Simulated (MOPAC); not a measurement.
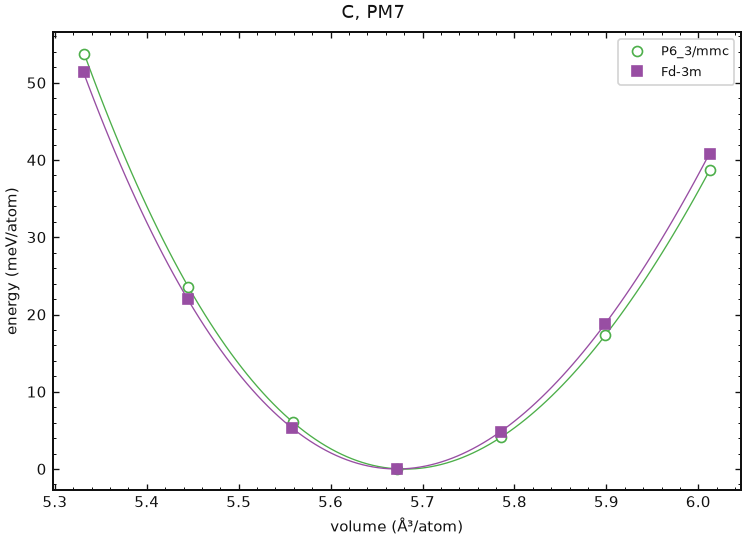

The plot gives the computed energy against volume, with one curve for each structure, for C. Each energy curve has its own zero, so the curves don't rank the structures.

How it was computed, with MOPAC 23.2.5: tight-binding or semiempirical theory, no spin polarisation; energies at scaled volumes of the given cell, shape and fractions fixed, counted from the fit's minimum, third-order Birch-Murnaghan fit. Level: PM7.

- k mesh: 1×1×1
- potentials: the method's own minimal valence basis

Caveats: gamma point supercell; shape and atomic fractions are frozen while scaling, which makes layered, chain and framework solids too stiff.

Time and hardware: 16 timed runs behind this took 7.1 to 57 s of wall time each (median 8 s), on one thread of Arm Neoverse V1 or Arm Neoverse V2. Launch command: `mopac C.mop`. The hosts were shared, so the times are rough.
